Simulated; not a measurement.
# Formation energy of Li_i in Li₂O

A Li interstitial, placed in a void with 8 neighbours (Li_i) in Li₂O (Fm3̄m), in a supercell of 81 atoms. The energies are HSE06 results of an electronic-structure code. Zero on the horizontal axis is the valence edge.

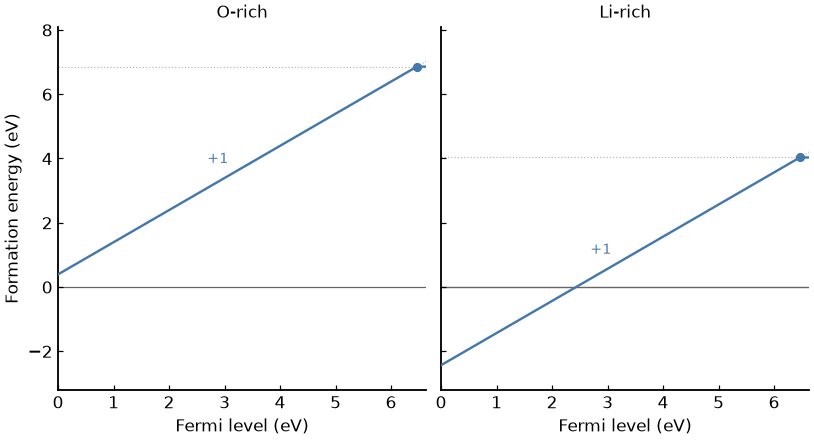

As the Fermi level rises through the gap, the lowest state goes +1 → 0. The transition level is ε(+1/0) = 6.46 eV above the valence edge. ε(+1/0) lies so close to a band edge that a cell of 81 atoms can't tell it from a shallow level. Going from O-rich to Li-rich conditions lowers all formation energies by 2.83 eV and leaves the transition levels where they are. Dotted lines continue the other charge states. Under Li-rich conditions the energy falls below zero for some positions of the Fermi level, where the crystal would take up the defect by itself. Compounds other than the host aren't considered in these limits. Charge states from +1 to −1 were run. In charge state −1 carriers would sit in a band of the host, so it is left out. Only this site was run; in some charge states another one may be lower. Charged states carry corrections for the periodic images and the potential's zero, of up to 0.40 eV. The gap is 6.64 eV in HSE06; for gaps this wide it too falls short as a rule.

Unless a measurement is named, the values are calculated.

Measured cost of this study's runs, whether or not they are used above, all on 8 threads of Arm Neoverse V1, shared host:

| run | level | formula | atoms | charge | k-mesh | cutoff | runs | wall time |
| --- | --- | --- | --- | --- | --- | --- | --- | --- |
| relaxation of atoms, from a saved state | HSE06 | Li55O27 | 82 | -1 | 1×1×1 | 420 eV | 1 | 1.7 min |
| relaxation of atoms, from a saved state | HSE06, spin-polarised | Li55O27 | 82 | 0 | 1×1×1 | 420 eV | 1 | 12 min |
| relaxation of atoms, from a saved state | HSE06 | Li55O27 | 82 | +1 | 1×1×1 | 420 eV | 1 | 56 s |
| SCF, from a saved state | HSE06 | Li55O27 | 82 | -1 | 1×1×1 | 420 eV | 2 | 29 s to 16 min each |
| SCF and fields at the nuclei, from a saved state | HSE06, spin-polarised | Li55O27 | 82 | 0 | 1×1×1 | 420 eV | 1 | 79 s |
| SCF, from a saved state | HSE06 | Li55O27 | 82 | +1 | 1×1×1 | 420 eV | 2 | 34 to 84 s each |
| SCF and bands | HSE06 | Li2O | 3 | 0 | 3×3×3 | 420 eV | 2 | 13 s to 2.9 min each |
| SCF, from a saved state | HSE06, spin-polarised | Li55O27 | 82 | 0 | 1×1×1 | 420 eV | 1 | 3.5 min |
| place-levels (post-processing) | HSE06 | Li55O27 | 82 | 0 | – | – | 1 | 0.21 s |

Each time is that of one step. Some steps read the files of earlier runs, which need not all be listed here.
